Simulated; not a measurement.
# SiH₃+ (singlet): correlated methods under varied settings

Aim: run SiH₃+ (singlet) at one geometry under a spread of methods and options, and see what each costs and gives.

Computed with an electronic-structure code, Gaussian basis. Level: the settings change from run to run.

21 further runs of the same task are left out: 2 for a known fault of the program, 8 that didn't finish, 11 set aside as unsound or not needed.

## (1) The geometry

The geometry is a PBE0/def2-TZVP stationary point (not a proven minimum) of the parent state, kept for this charge and spin.

4 atoms, charge 1, spin multiplicity 1.

Atoms are counted from 1 here; the program's logs count them from 0.

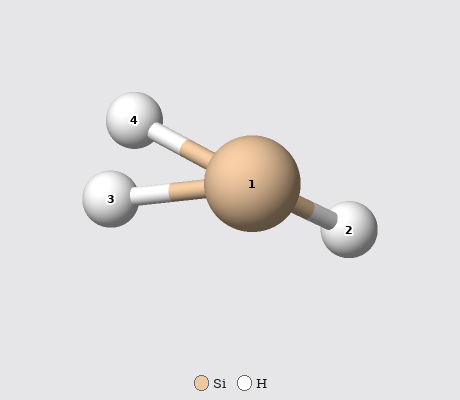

The geometry (silicon light orange, hydrogen white); atoms are numbered from 1 in the order of the file.

## (2) HF/cc-pVDZ

Input file in.yaml:

```yaml
crystal:
  periodic: [false, false, false]
  atoms:
    - {symbol: Si, position_ang: [0.000000, 0.067650, -0.078712]}
    - {symbol: H, position_ang: [0.000000, -1.225497, -0.823444]}
    - {symbol: H, position_ang: [0.439321, -0.329762, 1.508342]}
    - {symbol: H, position_ang: [-0.439321, -0.329762, 1.508342]}
basis:
  gaussian: {orbitals: cc-pVDZ}
total_charge: 1
magnetization: {spin_polarized: true, initial_magnetization: 0}
hamiltonian: {xc: hf, pseudopotentials: {relativity: scalar}}
output: {forces: true, orbitals: {seedname: orbitals}}
```

Started as:

```bash
$ dft run in.yaml --threads 1 --pin off --events-out ev --progress --plain --max-ram 2393MiB
```

What it wrote:

```text
Functional definition: HF
  name "HF"
  cite "Fock, Z. Phys. 61, 126 (1930) doi:10.1007/BF01340294"
  parent pbe
  exchange = exact_x
  correlation = 0
315 factors; integrals over basis functions are off by at most 1.2e-3 eV
mean field evaluation 1: about -7912.0926 eV, gradient 6.5e0 eV
mean field evaluation 2: about -7912.0936 eV, gradient 6.5e0 eV
mean field evaluation 4: about -7912.5338 eV, gradient 2.7e-1 eV
mean field evaluation 8: about -7912.5349 eV, gradient 1.4e-4 eV
mean field evaluation 16: about -7912.8786 eV, gradient 9.8e-3 eV
mean field evaluation 32: about -7912.8393 eV, gradient 5.6e-1 eV
mean field -7912.87863942 eV, -290.7929264569 hartree, gradient 2.9e-5 eV, S^2 0.661235; 5 other end points of the search recorded, 0 dependent functions left out
the calculation of the forces begins
reference -7912.87863942 eV, -290.7929264569 hartree; 8, 8 occupied and 25, 25 virtual orbitals, 315 factors
Total energy: -7912.87863942 eV, -290.7929264569 hartree
Relativity: scalar
Atom 0 at     0.000000     0.067650    -0.078712 Å, force     0.000002     1.653600    -3.336717 eV/Å
Atom 1 at     0.000000    -1.225497    -0.823444 Å, force    -0.000002    -0.311751     0.637876 eV/Å
Atom 2 at     0.439321    -0.329762     1.508342 Å, force    -2.304937    -0.670924     1.349420 eV/Å
Atom 3 at    -0.439321    -0.329762     1.508342 Å, force     2.304936    -0.670925     1.349421 eV/Å
Dipole moment:    -0.000000    -0.172896     0.421787 e Å
```

Wall time 0.27 s (1 thread of Arm Neoverse V2, shared host).

From the report: ⟨S²⟩ of the determinant 0.661 (pure singlet: 0.00). The determinant is far from a pure spin state, so its energy mixes those of several spin states (harmless only where they are near-degenerate, as at dissociation).

## (3) NEVPT2(4,5)/cc-pVDZ

Edit in.yaml of step 2 so:

```diff
@@ -10,4 +10,3 @@
 total_charge: 1
-magnetization: {spin_polarized: true, initial_magnetization: 0}
-hamiltonian: {xc: hf, pseudopotentials: {relativity: scalar}}
-output: {forces: true, orbitals: {seedname: orbitals}}
+correlation: {method: sc_nevpt2, electrons: valence, active_space: {window: {electrons: 4, orbitals: 5}, states: [{multiplicity: 1, weights: [1, 1, 1]}], root: 1}}
+scf: {lower_state_search: off}
```

The command is unchanged.

What it wrote, cut to the lines that bear on the results:

```text
Functional definition: HF
  name "HF"
  cite "Fock, Z. Phys. 61, 126 (1930) doi:10.1007/BF01340294"
  parent pbe
[...]
624 factors; integrals over basis functions are off by at most 1.5e-7 eV
[...]
mean field -7897.75414565 eV, -290.2371115628 hartree, gradient 2.5e-6 eV, S^2 0.000000; 0 other end points of the search recorded, 0 dependent functions left out
reference -7897.75414565 eV, -290.2371115628 hartree; 8, 8 occupied and 25, 25 virtual orbitals, 624 factors
state -7898.48845396 eV, -290.2640968951 hartree
state -7897.06702823 eV, -290.2118604631 hartree
state -7894.34587802 eV, -290.1118600375 hartree
state -7898.48845396 eV, -290.2640968951 hartree; corrected -7900.51113323 eV, -290.3384289875 hartree
state -7897.06702823 eV, -290.2118604631 hartree; corrected -7898.94074717 eV, -290.2807183640 hartree
state -7894.34587802 eV, -290.1118600375 hartree; corrected -7896.39111583 eV, -290.1870211405 hartree
Total energy: -7898.94074717 eV, -290.2807183640 hartree
Checks for a lower state left out: stability, starts, cluster_reference, orbital_swaps, neighbouring_geometries, increment
```

Run time: 0.69 s. Hardware: 1 thread of Arm Neoverse V2, shared host.

From the report: 52 determinants; active occupations (of the averaged states) 1.94, 1.02, 0.97, 0.05, 0.02.

## (4) MRCISD+Q(8,6)/6-31G

Input file in.yaml:

```yaml
crystal:
  periodic: [false, false, false]
  atoms:
    - {symbol: Si, position_ang: [0.000000, 0.067650, -0.078712]}
    - {symbol: H, position_ang: [0.000000, -1.225497, -0.823444]}
    - {symbol: H, position_ang: [0.439321, -0.329762, 1.508342]}
    - {symbol: H, position_ang: [-0.439321, -0.329762, 1.508342]}
basis:
  gaussian: {orbitals: 6-31G}
total_charge: 1
correlation: {method: fic_mrcisd_q, electrons: all, active_space: {window: {electrons: 8, orbitals: 6}}}
```

Same command.

What it wrote, cut to the lines that bear on the results:

```text
Functional definition: HF
  name "HF"
  cite "Fock, Z. Phys. 61, 126 (1930) doi:10.1007/BF01340294"
  parent pbe
[...]
236 factors; integrals over basis functions are off by at most 8.3e-4 eV
[...]
mean field -7895.90829857 eV, -290.1692779335 hartree, gradient 6.6e-7 eV, S^2 0.000000; 0 other end points of the search recorded, 0 dependent functions left out; unrestricted orbitals would lower it
reference -7895.90829857 eV, -290.1692779335 hartree; 8, 8 occupied and 11, 11 virtual orbitals, 236 factors
state -7897.00925486 eV, -290.2097373308 hartree
contracted CI cycle   1: correlation 0.00000000 eV, 0.0000000000 hartree, residual 7.51e0 eV
contracted CI cycle   2: correlation -0.95606971 eV, -0.0351349136 hartree, residual 3.25e0 eV
contracted CI cycle   3: correlation -1.08614232 eV, -0.0399149941 hartree, residual 1.13e0 eV
contracted CI cycle   4: correlation -1.11305502 eV, -0.0409040177 hartree, residual 6.31e-1 eV
contracted CI cycle   5: correlation -1.12084998 eV, -0.0411904769 hartree, residual 3.35e-1 eV
contracted CI cycle   6: correlation -1.12342057 eV, -0.0412849444 hartree, residual 1.90e-1 eV
contracted CI cycle   7: correlation -1.12409513 eV, -0.0413097340 hartree, residual 9.63e-2 eV
contracted CI cycle   8: correlation -1.12422398 eV, -0.0413144691 hartree, residual 3.68e-2 eV
contracted CI cycle   9: correlation -1.12424358 eV, -0.0413151895 hartree, residual 1.46e-2 eV
contracted CI cycle  10: correlation -1.12424627 eV, -0.0413152883 hartree, residual 5.46e-3 eV
contracted CI cycle  11: correlation -1.12424666 eV, -0.0413153025 hartree, residual 1.94e-3 eV
state -7897.00925486 eV, -290.2097373308 hartree; corrected -7898.19108440 eV, -290.2531687655 hartree
WARN: 1 active orbitals are nearly empty or full. The corrections depend on them more than the energy does, and are more stable in an active space without them
Total energy: -7898.19108440 eV, -290.2531687655 hartree
```

Run time: 0.84 s. Hardware: 1 thread of Arm Neoverse V2, shared host.

From the report: 125 determinants; active occupations 2.00, 2.00, 1.97, 1.97, 0.03, 0.03. The report marks this result as in doubt.

## (5) CCSD(T) on RHF/pcseg-2

Edit in.yaml of step 4 so:

```diff
@@ -8,4 +8,6 @@
 basis:
-  gaussian: {orbitals: 6-31G}
+  gaussian: {orbitals: pcseg-2}
 total_charge: 1
-correlation: {method: fic_mrcisd_q, electrons: all, active_space: {window: {electrons: 8, orbitals: 6}}}
+magnetization: {spin_polarized: false}
+correlation: {method: ccsd_t, electrons: outside_noble_gas}
+scf: {omitted_lower_state_checks: [cluster_reference]}
```

Launched as before.

What it wrote, cut to the lines that bear on the results:

```text
Functional definition: HF
  name "HF"
  cite "Fock, Z. Phys. 61, 126 (1930) doi:10.1007/BF01340294"
  parent pbe
[...]
446 factors; integrals over basis functions are off by at most 8.3e-4 eV
[...]
mean field -7897.95931164 eV, -290.2446512737 hartree, gradient 7.1e-6 eV, S^2 0.000000; 0 other end points of the search recorded, 0 dependent functions left out; unrestricted orbitals would lower it
5 core orbitals not correlated: weight in the atoms' cores, before any rotation towards them, 1.000 or more for the frozen orbitals, at most 0.000 for the correlated occupied ones
reference -7897.95931164 eV, -290.2446512737 hartree; 3, 3 occupied and 68, 68 virtual orbitals, 446 factors
second order -2.97419242 eV of doubles, -0.00000000 eV of singles
cycle   1  -3.49558486 eV  change   -5.2e-1 eV  update   6.5e-2
[...]
cycle  11  -3.77984331 eV  change   -9.5e-7 eV  update   2.9e-6
perturbative correction -0.08196709 eV, -0.0030122351 hartree
Total energy: -7901.82112204 eV, -290.3865701882 hartree
Checks for a lower state left out: cluster_reference
```

Wall time 0.51 s (1 thread of Arm Neoverse V2, shared host).

From the report: correlation -3.8618 eV; T1 0.014; largest double amplitude 0.12.

## (6) CCSD(T) on RHF/6-31G

Edit in.yaml of step 5 so:

```diff
@@ -8,3 +8,3 @@
 basis:
-  gaussian: {orbitals: pcseg-2}
+  gaussian: {orbitals: 6-31G}
 total_charge: 1
@@ -12,2 +12,4 @@
 correlation: {method: ccsd_t, electrons: outside_noble_gas}
+accuracy: high
 scf: {omitted_lower_state_checks: [cluster_reference]}
+output: {forces: true}
```

Launched as before.

What it wrote, cut to the lines that bear on the results:

```text
Functional definition: HF
  name "HF"
  cite "Fock, Z. Phys. 61, 126 (1930) doi:10.1007/BF01340294"
  parent pbe
[...]
412 factors; integrals over basis functions are off by at most 4.5e-9 eV
[...]
mean field -7895.90835227 eV, -290.1692799071 hartree, gradient 6.0e-9 eV, S^2 0.000000; 0 other end points of the search recorded, 0 dependent functions left out; unrestricted orbitals would lower it
5 core orbitals not correlated: weight in the atoms' cores, before any rotation towards them, 1.000 or more for the frozen orbitals, at most 0.000 for the correlated occupied ones
reference -7895.90835227 eV, -290.1692799071 hartree; 3, 3 occupied and 11, 11 virtual orbitals, 412 factors
second order -1.44672048 eV of doubles, -0.00000000 eV of singles
cycle   1  -1.87198298 eV  change   -4.3e-1 eV  update   6.6e-2
[...]
cycle  22  -2.15059927 eV  change   1.5e-10 eV  update  1.8e-10
perturbative correction -0.01727293 eV, -0.0006347686 hartree
[...]
Total energy: -7898.07622448 eV, -290.2489477412 hartree
Atom 0 at     0.000000     0.067650    -0.078712 Å, force     0.000000     3.528625    -4.909951 eV/Å
Atom 1 at     0.000000    -1.225497    -0.823444 Å, force    -0.000000    -1.448964     0.301621 eV/Å
Atom 2 at     0.439321    -0.329762     1.508342 Å, force    -2.861998    -1.039831     2.304165 eV/Å
Atom 3 at    -0.439321    -0.329762     1.508342 Å, force     2.861998    -1.039831     2.304165 eV/Å
Dipole moment:    -0.000000    -0.301565     0.426480 e Å
Checks for a lower state left out: cluster_reference
```

Run time: 0.3 s. Hardware: 1 thread of Arm Neoverse V2, shared host.

From the report: correlation -2.1679 eV; T1 0.013; largest double amplitude 0.13.

## (7) CCSD(T) on UHF/cc-pVDZ

Input file in.yaml:

```yaml
crystal:
  periodic: [false, false, false]
  atoms:
    - {symbol: Si, position_ang: [0.000000, 0.067650, -0.078712]}
    - {symbol: H, position_ang: [0.000000, -1.225497, -0.823444]}
    - {symbol: H, position_ang: [0.439321, -0.329762, 1.508342]}
    - {symbol: H, position_ang: [-0.439321, -0.329762, 1.508342]}
basis:
  gaussian: {orbitals: cc-pVDZ}
total_charge: 1
magnetization: {spin_polarized: true, initial_magnetization: 0}
correlation: {method: ccsd_t, electrons: all}
scf: {lower_state_search: off}
```

Launched as before.

What it wrote, cut to the lines that bear on the results:

```text
Functional definition: HF
  name "HF"
  cite "Fock, Z. Phys. 61, 126 (1930) doi:10.1007/BF01340294"
  parent pbe
[...]
315 factors; integrals over basis functions are off by at most 1.2e-3 eV
[...]
mean field -7897.75413387 eV, -290.2371111297 hartree, gradient 1.6e-6 eV, S^2 0.000000; 0 other end points of the search recorded, 0 dependent functions left out
reference -7897.75413387 eV, -290.2371111297 hartree; 8, 8 occupied and 25, 25 virtual orbitals, 315 factors
second order -2.70411030 eV of doubles, -0.00000000 eV of singles
cycle   1  -3.27197771 eV  change   -5.7e-1 eV  update   6.7e-2
[...]
cycle  10  -3.56592175 eV  change   -1.3e-5 eV  update   6.7e-6
perturbative correction -0.06726119 eV, -0.0024718032 hartree
Total energy: -7901.38731681 eV, -290.3706281401 hartree
Checks for a lower state left out: stability, starts, cluster_reference, orbital_swaps, neighbouring_geometries, increment
```

It took 0.51 s on 1 thread of Arm Neoverse V2, shared host.

From the report: ⟨S²⟩ of the determinant 0.000 (pure singlet: 0.00); correlation -3.6332 eV; T1 0.008; largest double amplitude 0.12.

## (8) CCSDT(Q)/B on RHF/6-31G

Edit in.yaml of step 7 so:

```diff
@@ -8,6 +8,7 @@
 basis:
-  gaussian: {orbitals: cc-pVDZ}
+  gaussian: {orbitals: 6-31G}
 total_charge: 1
-magnetization: {spin_polarized: true, initial_magnetization: 0}
-correlation: {method: ccsd_t, electrons: all}
-scf: {lower_state_search: off}
+magnetization: {spin_polarized: false}
+correlation: {method: ccsdt_q_b, electrons: valence, diis_vectors: 12}
+accuracy: high
+scf: {lower_state_search: full}
```

The command is unchanged.

What it wrote, cut to the lines that bear on the results:

```text
Functional definition: HF
  name "HF"
  cite "Fock, Z. Phys. 61, 126 (1930) doi:10.1007/BF01340294"
  parent pbe
[...]
412 factors; integrals over basis functions are off by at most 4.5e-9 eV
[...]
mean field -7895.90835227 eV, -290.1692799071 hartree, gradient 6.0e-9 eV, S^2 0.000000; 0 other end points of the search recorded, 0 dependent functions left out; unrestricted orbitals would lower it
[...]
5 core orbitals not correlated: weight in the atoms' cores, before any rotation towards them, 1.000 or more for the frozen orbitals, at most 0.000 for the correlated occupied ones
reference -7895.90835227 eV, -290.1692799071 hartree; 3, 3 occupied and 11, 11 virtual orbitals, 412 factors
second order -1.44672048 eV of doubles, -0.00000000 eV of singles
cycle   1  -1.87198297 eV  change   -4.3e-1 eV  update   6.6e-2
[...]
cycle  24  -2.17446738 eV  change   1.5e-10 eV  update  8.5e-11
perturbative correction -0.00155372 eV, -0.0000570981 hartree
Total energy: -7898.08437337 eV, -290.2492472076 hartree
```

It took 0.42 s on 1 thread of Arm Neoverse V2, shared host.

From the report: correlation -2.1760 eV; T1 0.013; largest double amplitude 0.15.

## (9) HF/cc-pVDZ

Edit in.yaml of step 8 so:

```diff
@@ -8,7 +8,6 @@
 basis:
-  gaussian: {orbitals: 6-31G}
+  gaussian: {orbitals: cc-pVDZ, point_charges: [{charge: 1.00, position_ang: [4.354, 0.212, 0.257]}]}
 total_charge: 1
 magnetization: {spin_polarized: false}
-correlation: {method: ccsdt_q_b, electrons: valence, diis_vectors: 12}
-accuracy: high
-scf: {lower_state_search: full}
+hamiltonian: {xc: hf}
+output: {orbitals: {seedname: orbitals}}
```

The command is unchanged.

What it wrote:

```text
Functional definition: HF
  name "HF"
  cite "Fock, Z. Phys. 61, 126 (1930) doi:10.1007/BF01340294"
  parent pbe
  exchange = exact_x
  correlation = 0
315 factors; integrals over basis functions are off by at most 1.2e-3 eV
mean field evaluation 1: about -7894.0248 eV, gradient 9.3e0 eV
mean field evaluation 2: about -7894.0258 eV, gradient 9.3e0 eV
mean field evaluation 4: about -7894.4738 eV, gradient 4.0e-1 eV
mean field evaluation 8: about -7894.4752 eV, gradient 3.8e-4 eV
mean field -7894.47523500 eV, -290.1166138186 hartree, gradient 7.0e-6 eV, S^2 0.000000; 0 other end points of the search recorded, 0 dependent functions left out
reference -7894.47523500 eV, -290.1166138186 hartree; 8, 8 occupied and 25, 25 virtual orbitals, 315 factors
Total energy: -7894.47523500 eV, -290.1166138186 hartree
```

It took 0.12 s on 1 thread of Arm Neoverse V2, shared host.

## (10) MRCISD+Q(relaxed)(2,2)/cc-pVDZ

Input file in.yaml:

```yaml
crystal:
  periodic: [false, false, false]
  atoms:
    - {symbol: Si, position_ang: [0.000000, 0.067650, -0.078712]}
    - {symbol: H, position_ang: [0.000000, -1.225497, -0.823444]}
    - {symbol: H, position_ang: [0.439321, -0.329762, 1.508342]}
    - {symbol: H, position_ang: [-0.439321, -0.329762, 1.508342]}
basis:
  gaussian: {orbitals: cc-pVDZ}
total_charge: 1
correlation: {method: fic_mrcisd_q_relaxed, electrons: outside_noble_gas, active_space: {window: {electrons: 2, orbitals: 2}, states: [{multiplicity: 1, weights: [1, 1]}]}}
```

Same command.

What it wrote, cut to the lines that bear on the results:

```text
Functional definition: HF
  name "HF"
  cite "Fock, Z. Phys. 61, 126 (1930) doi:10.1007/BF01340294"
  parent pbe
[...]
624 factors; integrals over basis functions are off by at most 1.5e-7 eV
[...]
mean field -7897.75414565 eV, -290.2371115628 hartree, gradient 2.5e-6 eV, S^2 0.000000; 0 other end points of the search recorded, 0 dependent functions left out; unrestricted orbitals would lower it
reference -7897.75414565 eV, -290.2371115628 hartree; 8, 8 occupied and 25, 25 virtual orbitals, 624 factors
state -7897.74231795 eV, -290.2366769027 hartree
state -7896.21802300 eV, -290.1806600963 hartree
contracted CI cycle   1: correlation 0.00000000 eV, 0.0000000000 hartree, residual 1.28e1 eV
contracted CI cycle   2: correlation -3.13109572 eV, -0.1150656453 hartree, residual 2.34e0 eV
contracted CI cycle   3: correlation -3.24916772 eV, -0.1194047114 hartree, residual 7.46e-1 eV
[...]
contracted CI cycle   2: correlation -3.08301435 eV, -0.1132986876 hartree, residual 2.27e0 eV
contracted CI cycle   3: correlation -3.19824384 eV, -0.1175332932 hartree, residual 6.19e-1 eV
contracted CI cycle   4: correlation -3.20862133 eV, -0.1179146588 hartree, residual 2.13e-1 eV
contracted CI cycle   5: correlation -3.20995915 eV, -0.1179638230 hartree, residual 7.62e-2 eV
contracted CI cycle   6: correlation -3.21011854 eV, -0.1179696806 hartree, residual 2.47e-2 eV
contracted CI cycle   7: correlation -3.21013297 eV, -0.1179702109 hartree, residual 7.62e-3 eV
contracted CI cycle   8: correlation -3.21013437 eV, -0.1179702624 hartree, residual 2.57e-3 eV
contracted CI cycle   9: correlation -3.21013453 eV, -0.1179702681 hartree, residual 9.15e-4 eV
contracted CI cycle  10: correlation -3.21013455 eV, -0.1179702688 hartree, residual 3.18e-4 eV
state -7896.21802300 eV, -290.1806600963 hartree; corrected -7899.71305677 eV, -290.3091002185 hartree
Total energy: -7900.51162616 eV, -290.3384471024 hartree
```

It took 0.51 s on 1 thread of Arm Neoverse V2, shared host.

From the report: 2 determinants; active occupations (of the averaged states) 1.48, 0.52.

## (11) The runs in one table

 † marks a result that the program doubts.

```csv
level,correlated,functions,energy (eV),time
HF/cc-pVDZ (relativity set),,33,-7912.8786,0.27 s
"NEVPT2(4,5)/cc-pVDZ (excited root 1 of an average)",valence,33,-7898.9407,0.69 s
"MRCISD+Q(8,6)/6-31G †",all,19,-7898.1911,0.84 s
CCSD(T) on RHF/pcseg-2,outside noble gas,76,-7901.8211,0.51 s
CCSD(T) on RHF/6-31G,outside noble gas,19,-7898.0762,0.3 s
CCSD(T) on UHF/cc-pVDZ,all,33,-7901.3873,0.51 s
CCSDT(Q)/B on RHF/6-31G,valence,19,-7898.0844,0.42 s
HF/cc-pVDZ (beside a point charge),,33,-7894.4752,0.12 s
"MRCISD+Q(relaxed)(2,2)/cc-pVDZ (mean of several states)",outside noble gas,33,-7900.5116,0.51 s
```

## (12) Summary of results

| quantity | value |
| --- | --- |
| runs | 9 |
| quickest | HF/cc-pVDZ (beside a point charge), 0.12 s |
| slowest | MRCISD+Q(8,6)/6-31G †, 0.84 s |

**Reading.** Total energies in different bases, with other cores or another treatment of relativity can't be set against each other. MRCISD+Q(8,6)/6-31G † took 7 times as long as HF/cc-pVDZ (beside a point charge); the jobs differ in more than the method.
